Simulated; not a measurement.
Geometry relaxation, with input and output: InH₂Cl₃O₂

InH₂Cl₃O₂, computed with RKS PBE0-D4/def2-SVP.

The input holds or restrains some coordinates. Forces given for the steps count only the free coordinates. Figures and captions count atoms from 1; the log counts them from 0 in places.

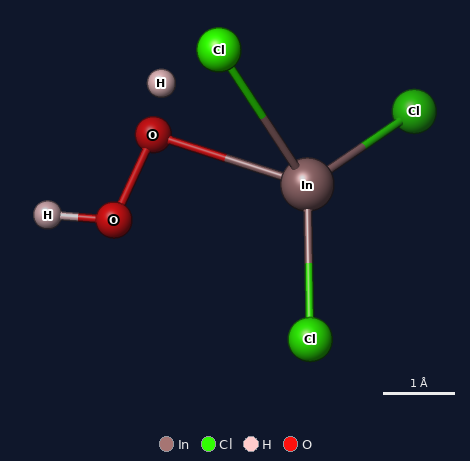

Figure 1. The input geometry (ball-and-stick view, seen on its broad side). Sticks mark near contacts.

## Input file
```yaml
crystal:
  periodic: [false, false, false]
  atoms:
    - {symbol: In, position_ang: [-1.287900, 0.031800, -0.291400]}
    - {symbol: Cl, position_ang: [-0.179900, -1.962000, 1.415900]}
    - {symbol: Cl, position_ang: [-2.145200, -0.931500, -2.191000]}
    - {symbol: Cl, position_ang: [-1.929700, 2.032700, 0.609400]}
    - {symbol: H, position_ang: [0.888300, -1.094100, 0.328700]}
    - {symbol: O, position_ang: [1.127500, -0.170700, -0.511400]}
    - {symbol: O, position_ang: [1.283100, 0.990200, 0.292200]}
    - {symbol: H, position_ang: [2.243800, 1.103700, 0.347600]}
basis:
  gaussian: {orbitals: def2-SVP}
hamiltonian: {xc: pbe0, dispersion: d4}
relax: {f_tol: 0.04, max_steps: 150, escape_saddle: false, constraints: [{distance: [0, 5]}, {distance: [1, 4]}, {distance: [0, 1]}, {distance: [4, 5]}]}
```

Launched with:
```bash
dft run in.yaml --threads 8 --pin off --events-out ev --progress --plain --max-ram 19148MiB
```

## What the program printed
```
Functional definition: PBE0
  name "PBE0"
  cite "Adamo & Barone, J. Chem. Phys. 110, 6158 (1999) doi:10.1063/1.478522"
  cite "Perdew, Burke & Ernzerhof, Phys. Rev. Lett. 77, 3865 (1996) doi:10.1103/PhysRevLett.77.3865"
  parent pbe
  parameter a = 0.25
  parameter kappa = 0.804
  parameter beta = 0.06672455060314922
  exchange = (1 - a)*pbe_x(kappa = kappa, mu = beta*pi^2/3) + a*exact_x
  correlation = pbe_c(beta = beta)
1269 factors; integrals over basis functions are off by at most 2.7e-4 eV
mean field evaluation 1: about -46834.3562 eV, gradient 3.7e1 eV
mean field evaluation 2: about -46832.5132 eV, gradient 4.7e1 eV
mean field evaluation 4: about -46837.3070 eV, gradient 4.1e0 eV
mean field evaluation 8: about -46837.3389 eV, gradient 1.6e-1 eV
mean field evaluation 16: about -46837.3390 eV, gradient 1.8e-5 eV
mean field -46837.33900450 eV, -1721.2404609269 hartree, gradient 1.8e-5 eV, S^2 0.000000; 0 other end points of the search recorded, 0 dependent functions left out
the calculation of the forces begins
reference -46837.33904122 eV, -1721.2404622763 hartree; 45, 45 occupied and 73, 73 virtual orbitals, 1269 factors
relax step   1: F+E_penalty+E_count = -46837.55285391 eV  Δ(F+E_penalty+E_count) = +0.000e0 eV  max|allowed force component| = 2.511e-1 eV/Å  Δτ_max = 0.0000 Å  (27 SCF iters, accepted)
  distance In 0 - O 5 held at 2.433837 Å   reaction = +1.1194e0 eV/Å
  distance Cl 1 - H 4 held at 1.753940 Å   reaction = +5.2483e-1 eV/Å
  distance In 0 - Cl 1 held at 2.849171 Å   reaction = +1.5485e0 eV/Å
  distance H 4 - O 5 held at 1.271083 Å   reaction = +2.6818e0 eV/Å
these checks for a lower state are left out or cut short: starts, cluster_reference, orbital_swaps, neighbouring_geometries, increment
1269 factors; integrals over basis functions are off by at most 3.0e-4 eV
mean field -46837.39481565 eV, -1721.2425119486 hartree, gradient 2.6e-5 eV, S^2 0.000000; 0 other end points of the search recorded, 0 dependent functions left out
the calculation of the forces begins
reference -46837.39485228 eV, -1721.2425132949 hartree; 45, 45 occupied and 73, 73 virtual orbitals, 1269 factors
relax step   2: F+E_penalty+E_count = -46837.60393390 eV  Δ(F+E_penalty+E_count) = -5.108e-2 eV  max|allowed force component| = 6.025e-1 eV/Å  Δτ_max = 0.1682 Å  (28 SCF iters, accepted)
  distance In 0 - O 5 held at 2.433837 Å   reaction = +9.3899e-1 eV/Å
  distance Cl 1 - H 4 held at 1.753940 Å   reaction = +5.5920e-1 eV/Å
  distance In 0 - Cl 1 held at 2.849171 Å   reaction = +1.4530e0 eV/Å
  distance H 4 - O 5 held at 1.271083 Å   reaction = +2.6594e0 eV/Å
these checks for a lower state are left out or cut short: starts, cluster_reference, orbital_swaps, neighbouring_geometries, increment
1269 factors; integrals over basis functions are off by at most 3.1e-4 eV
mean field -46837.41575091 eV, -1721.2432813055 hartree, gradient 1.1e-5 eV, S^2 0.000000; 0 other end points of the search recorded, 0 dependent functions left out
the calculation of the forces begins
reference -46837.41578762 eV, -1721.2432826545 hartree; 45, 45 occupied and 73, 73 virtual orbitals, 1269 factors
relax step   3: F+E_penalty+E_count = -46837.62431232 eV  Δ(F+E_penalty+E_count) = -2.038e-2 eV  max|allowed force component| = 2.763e-1 eV/Å  Δτ_max = 0.0552 Å  (29 SCF iters, accepted)
  distance In 0 - O 5 held at 2.433837 Å   reaction = +1.0112e0 eV/Å
  distance Cl 1 - H 4 held at 1.753940 Å   reaction = +5.8478e-1 eV/Å
  distance In 0 - Cl 1 held at 2.849171 Å   reaction = +1.4657e0 eV/Å
  distance H 4 - O 5 held at 1.271083 Å   reaction = +2.6631e0 eV/Å
these checks for a lower state are left out or cut short: starts, cluster_reference, orbital_swaps, neighbouring_geometries, increment
1269 factors; integrals over basis functions are off by at most 3.3e-4 eV
mean field evaluation 32: about -46837.3572 eV, gradient 4.6e0 eV
mean field -46837.42919013 eV, -1721.2437751874 hartree, gradient 2.1e-5 eV, S^2 0.000000; 0 other end points of the search recorded, 0 dependent functions left out
the calculation of the forces begins
reference -46837.42922680 eV, -1721.2437765351 hartree; 45, 45 occupied and 73, 73 virtual orbitals, 1269 factors
relax step   4: F+E_penalty+E_count = -46837.63716083 eV  Δ(F+E_penalty+E_count) = -1.285e-2 eV  max|allowed force component| = 1.171e-1 eV/Å  Δτ_max = 0.0950 Å  (28 SCF iters, accepted)
  distance In 0 - O 5 held at 2.433837 Å   reaction = +1.1111e0 eV/Å
  distance Cl 1 - H 4 held at 1.753940 Å   reaction = +5.9584e-1 eV/Å
  distance In 0 - Cl 1 held at 2.849171 Å   reaction = +1.4800e0 eV/Å
  distance H 4 - O 5 held at 1.271083 Å   reaction = +2.6591e0 eV/Å
these checks for a lower state are left out or cut short: starts, cluster_reference, orbital_swaps, neighbouring_geometries, increment
1269 factors; integrals over basis functions are off by at most 3.3e-4 eV
mean field -46837.43110135 eV, -1721.2438454236 hartree, gradient 1.2e-5 eV, S^2 0.000000; 0 other end points of the search recorded, 0 dependent functions left out
the calculation of the forces begins
reference -46837.43113794 eV, -1721.2438467681 hartree; 45, 45 occupied and 73, 73 virtual orbitals, 1269 factors
relax step   5: F+E_penalty+E_count = -46837.63777840 eV  Δ(F+E_penalty+E_count) = -6.176e-4 eV  max|allowed force component| = 3.164e-1 eV/Å  Δτ_max = 0.0906 Å  (29 SCF iters, accepted)
  distance In 0 - O 5 held at 2.433837 Å   reaction = +1.0529e0 eV/Å
  distance Cl 1 - H 4 held at 1.753940 Å   reaction = +5.4966e-1 eV/Å
  distance In 0 - Cl 1 held at 2.849171 Å   reaction = +1.5077e0 eV/Å
  distance H 4 - O 5 held at 1.271083 Å   reaction = +2.6659e0 eV/Å
these checks for a lower state are left out or cut short: starts, cluster_reference, orbital_swaps, neighbouring_geometries, increment
1269 factors; integrals over basis functions are off by at most 3.5e-4 eV
mean field -46837.43707855 eV, -1721.2440650815 hartree, gradient 1.2e-5 eV, S^2 0.000000; 0 other end points of the search recorded, 0 dependent functions left out
the calculation of the forces begins
reference -46837.43711512 eV, -1721.2440664257 hartree; 45, 45 occupied and 73, 73 virtual orbitals, 1269 factors
relax step   6: F+E_penalty+E_count = -46837.64361020 eV  Δ(F+E_penalty+E_count) = -5.832e-3 eV  max|allowed force component| = 1.323e-1 eV/Å  Δτ_max = 0.0428 Å  (29 SCF iters, accepted)
  distance In 0 - O 5 held at 2.433837 Å   reaction = +1.1285e0 eV/Å
  distance Cl 1 - H 4 held at 1.753940 Å   reaction = +5.7343e-1 eV/Å
  distance In 0 - Cl 1 held at 2.849171 Å   reaction = +1.4851e0 eV/Å
  distance H 4 - O 5 held at 1.271083 Å   reaction = +2.6531e0 eV/Å
these checks for a lower state are left out or cut short: starts, cluster_reference, orbital_swaps, neighbouring_geometries, increment
1269 factors; integrals over basis functions are off by at most 3.5e-4 eV
mean field -46837.43895752 eV, -1721.2441341325 hartree, gradient 1.5e-5 eV, S^2 0.000000; 0 other end points of the search recorded, 0 dependent functions left out
the calculation of the forces begins
reference -46837.43899403 eV, -1721.2441354743 hartree; 45, 45 occupied and 73, 73 virtual orbitals, 1269 factors
relax step   7: F+E_penalty+E_count = -46837.64513107 eV  Δ(F+E_penalty+E_count) = -1.521e-3 eV  max|allowed force component| = 2.196e-2 eV/Å  Δτ_max = 0.0808 Å  (28 SCF iters, accepted)
  distance In 0 - O 5 held at 2.433837 Å   reaction = +1.1413e0 eV/Å
  distance Cl 1 - H 4 held at 1.753940 Å   reaction = +5.8703e-1 eV/Å
  distance In 0 - Cl 1 held at 2.849171 Å   reaction = +1.4747e0 eV/Å
  distance H 4 - O 5 held at 1.271083 Å   reaction = +2.6583e0 eV/Å
1269 factors; integrals over basis functions are off by at most 3.5e-4 eV
mean field evaluation 64: about -46837.3216 eV, gradient 7.7e0 eV
```

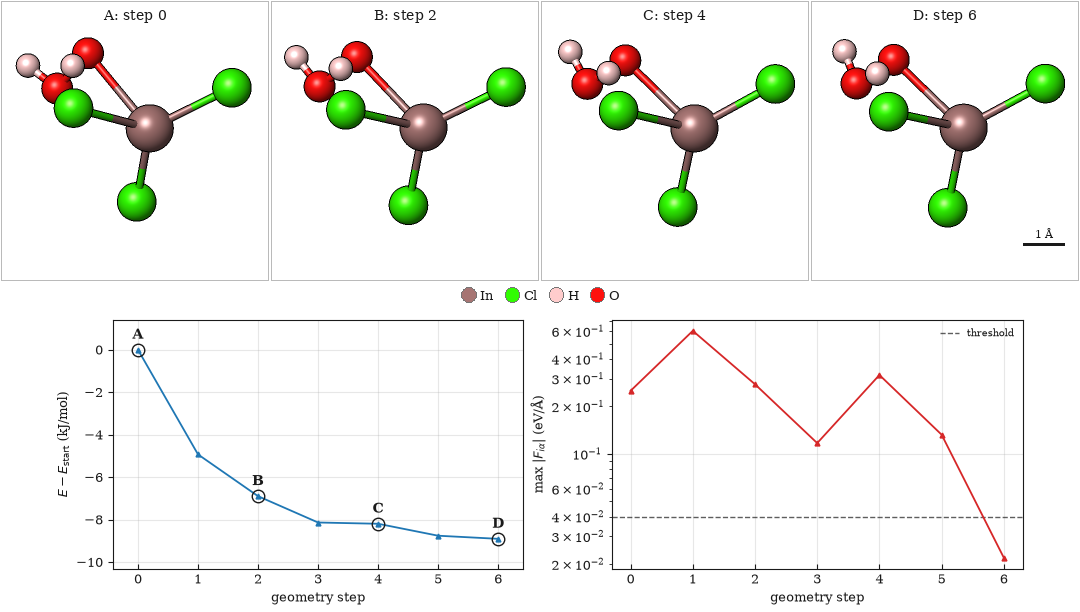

Figure 2. Frames of the restrained relaxation (ball-and-stick view, seen at a tilt) above the curves, on which the letters mark them (the first geometry is step 0 here and step 1 in the log).

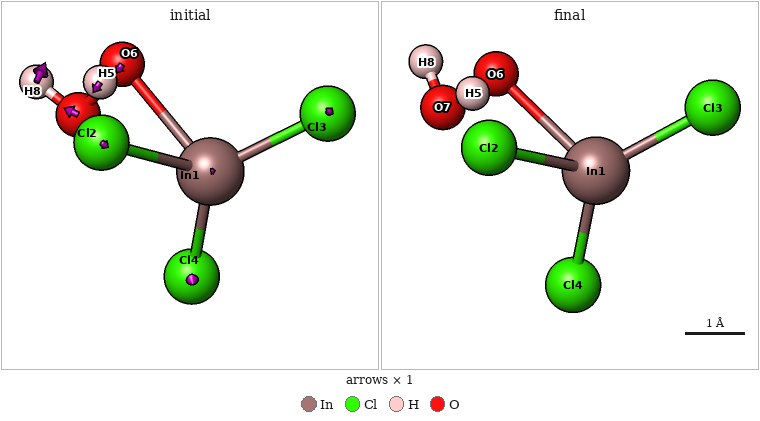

Figure 3. Before (left) and after (right) the restrained relaxation, at one scale (ball-and-stick view, seen at a tilt). The pink arrows give the displacements, at true length. The energy falls by 8.90 kJ/mol in 6 geometry steps. Largest force component: 0.25 eV/Å at the start, 0.022 eV/Å at the end. The largest move after the best rigid fit is that of H8, 0.43 Å. Largest moves by element: H 0.43 Å, O 0.30 Å, Cl 0.27 Å, In 0.10 Å. Among the contacts that change: In1–Cl4 2.286 → 2.309 Å, In1–Cl3 2.296 → 2.313 Å. Among the angles that change: In1–O6–O7 89.4° → 107.5°, Cl2–In1–Cl4 119.0° → 112.6°, Cl3–In1–O6 105.1° → 108.9°. (Atoms are counted from 1 in the order of the input.)

```
mean field -46837.43895752 eV, -1721.2441341325 hartree, gradient 1.5e-5 eV, S^2 0.000000; 1 other end points of the search recorded, 0 dependent functions left out
the calculation of the forces begins
reference -46837.43899403 eV, -1721.2441354743 hartree; 45, 45 occupied and 73, 73 virtual orbitals, 1269 factors
Total energy: -46837.64516758 eV, -1721.2517122124 hartree
Atom 0 at    -1.345308     0.016663    -0.371227 Å, force     1.656130    -1.100916     0.939069 eV/Å
Atom 1 at    -0.352543    -1.979314     1.403109 Å, force    -0.110545     1.358037    -1.201855 eV/Å
Atom 2 at    -2.113819    -0.917518    -2.342405 Å, force    -0.000115     0.001318    -0.002679 eV/Å
Atom 3 at    -2.097601     1.894844     0.740612 Å, force    -0.001670     0.000940     0.002148 eV/Å
Atom 4 at     0.842743    -1.018444     0.552036 Å, force     0.107723     1.539413    -1.546683 eV/Å
Atom 5 at     1.083695    -0.129026    -0.323480 Å, force    -1.639191    -1.778390     1.820804 eV/Å
Atom 6 at     1.563460     0.999615     0.386651 Å, force    -0.021960    -0.018459    -0.005594 eV/Å
Atom 7 at     2.419372     1.133280    -0.045296 Å, force     0.009627    -0.001942    -0.005211 eV/Å
Dipole moment:     0.352454     0.300602    -0.258273 e Å
```

## Trajectory as extended XYZ (Å, eV, eV/Å), 7 frames, from step=1 to step=7
```
8
Properties=species:S:1:pos:R:3:forces:R:3 step=1 energy=-46837.55285
In   -1.2879    0.0318   -0.2914    1.7159  -1.2638   0.6698
Cl   -0.1799   -1.9620    1.4159   -0.2894   1.3765  -1.2636
Cl   -2.1452   -0.9315   -2.1910   -0.1527  -0.1765  -0.2205
Cl   -1.9297    2.0327    0.6094   -0.1399   0.2511   0.2279
H     0.8883   -1.0941    0.3287    0.3162   1.7013  -1.3382
O     1.1275   -0.1707   -0.5114   -1.6107  -1.9900   1.7843
O     1.2831    0.9902    0.2922    0.1753   0.2107   0.2315
H     2.2438    1.1037    0.3476   -0.0146  -0.1094  -0.0912
8
Properties=species:S:1:pos:R:3:forces:R:3 step=2 energy=-46837.60393
In   -1.3412    0.0184   -0.3636    1.6542  -0.9920   0.8294
Cl   -0.2115   -1.9087    1.4049   -0.2568   1.2086  -1.2442
Cl   -2.2340   -0.9809   -2.2568    0.0450   0.0177   0.0878
Cl   -2.0304    1.9843    0.6464    0.0170  -0.1108  -0.0178
H     0.9167   -1.0528    0.3701   -0.1490   1.7513  -1.4648
O     1.0867   -0.1135   -0.4693   -1.1185  -1.5733   2.1383
O     1.4197    0.9947    0.3820    0.4107  -0.1339  -0.2224
H     2.3939    1.0587    0.2864   -0.6025  -0.1676  -0.1064
8
Properties=species:S:1:pos:R:3:forces:R:3 step=3 energy=-46837.62431
In   -1.3374    0.0213   -0.3702    1.6188  -1.0224   0.8463
Cl   -0.2463   -1.9314    1.3945   -0.2096   1.3001  -1.2692
Cl   -2.2172   -0.9903   -2.2587    0.0321   0.0139   0.0396
Cl   -2.0436    1.9627    0.6661    0.0109  -0.0564  -0.0030
H     0.8779   -1.0303    0.3942    0.0656   1.6557  -1.4259
O     1.0922   -0.1008   -0.4459   -1.3931  -1.6883   2.0322
O     1.4565    1.0066    0.3833    0.1517  -0.1141  -0.1541
H     2.4177    1.0622    0.2367   -0.2763  -0.0885  -0.0659
8
Properties=species:S:1:pos:R:3:forces:R:3 step=4 energy=-46837.63716
In   -1.3386    0.0331   -0.3805    1.6427  -1.1184   0.9061
Cl   -0.2986   -1.9554    1.3752   -0.1428   1.3427  -1.2119
Cl   -2.1828   -0.9897   -2.2738    0.0050   0.0158  -0.0252
Cl   -2.0625    1.9371    0.7029   -0.0002   0.0036   0.0035
H     0.8616   -1.0180    0.4524    0.0774   1.5987  -1.4587
O     1.0914   -0.1019   -0.3982   -1.5927  -1.8073   1.8472
O     1.4947    1.0188    0.3777    0.1171  -0.0453  -0.0618
H     2.4348    1.0761    0.1443   -0.1065   0.0102   0.0007
8
Properties=species:S:1:pos:R:3:forces:R:3 step=5 energy=-46837.63778
In   -1.3728    0.0103   -0.3685    1.7407  -1.0261   0.9506
Cl   -0.3228   -1.9783    1.3810   -0.1765   1.3600  -1.1885
Cl   -2.1375   -0.9656   -2.3148   -0.0346  -0.0193  -0.0517
Cl   -2.0775    1.9143    0.7259   -0.0329   0.0049   0.0176
H     0.8382   -0.9963    0.5068    0.0937   1.5944  -1.5516
O     1.0589   -0.0910   -0.3577   -1.3826  -1.7961   1.8893
O     1.5506    1.0248    0.3690   -0.3164  -0.0196   0.0964
H     2.4629    1.0820    0.0584    0.1085  -0.0983  -0.1621
8
Properties=species:S:1:pos:R:3:forces:R:3 step=6 energy=-46837.64361
In   -1.3515    0.0133   -0.3771    1.6785  -1.0725   0.9553
Cl   -0.3361   -1.9695    1.3992   -0.1335   1.3434  -1.2164
Cl   -2.1391   -0.9371   -2.3303   -0.0043  -0.0100  -0.0250
Cl   -2.0904    1.8948    0.7350   -0.0131   0.0158   0.0100
H     0.8441   -1.0086    0.5274    0.1107   1.5788  -1.5122
O     1.0788   -0.1125   -0.3431   -1.5956  -1.8233   1.7894
O     1.5452    1.0209    0.3674    0.0897  -0.0057  -0.0170
H     2.4490    1.0988    0.0215   -0.1323  -0.0265   0.0158
8
Properties=species:S:1:pos:R:3:forces:R:3 step=7 energy=-46837.64513
In   -1.3453    0.0167   -0.3712    1.6561  -1.1009   0.9391
Cl   -0.3525   -1.9793    1.4031   -0.1105   1.3580  -1.2019
Cl   -2.1138   -0.9175   -2.3424   -0.0001   0.0013  -0.0027
Cl   -2.0976    1.8948    0.7406   -0.0017   0.0009   0.0021
H     0.8427   -1.0184    0.5520    0.1077   1.5394  -1.5467
O     1.0837   -0.1290   -0.3235   -1.6392  -1.7784   1.8208
O     1.5635    0.9996    0.3867   -0.0220  -0.0185  -0.0056
H     2.4194    1.1333   -0.0453    0.0096  -0.0019  -0.0052
```

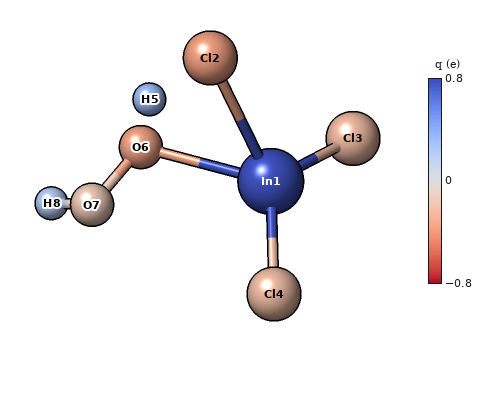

Figure 4. Mulliken charges, as the colour of each atom (ball-and-stick view, seen on its broad side; atoms are numbered from 1 in the order of the input). By element: In +0.76, Cl −0.35 to −0.21, H +0.21 to +0.31 and O −0.35 to −0.15 e.

## Key numbers

```json
{"quantity": "outcome", "value": "converged under the restraints of the input"}
{"quantity": "total energy", "value": "−46837.6452 eV"}
{"quantity": "mean-field energy", "value": "−46837.4390 eV"}
{"quantity": "dispersion energy", "value": "−0.2062 eV"}
{"quantity": "SCF solution under orbital rotations", "value": "stable"}
{"quantity": "largest force (length of the vector) at the end, held atoms and coordinates included", "value": "3.027 eV/Å"}
{"quantity": "dipole moment", "value": "2.55 D"}
{"quantity": "hardware", "value": "8 threads of Intel Xeon @ 2.50GHz, 180 GiB of memory available, shared host"}
{"quantity": "wall time", "value": "26 s (CPU time 2.3 min)"}
{"quantity": "peak memory", "value": "0.37 GiB"}
```
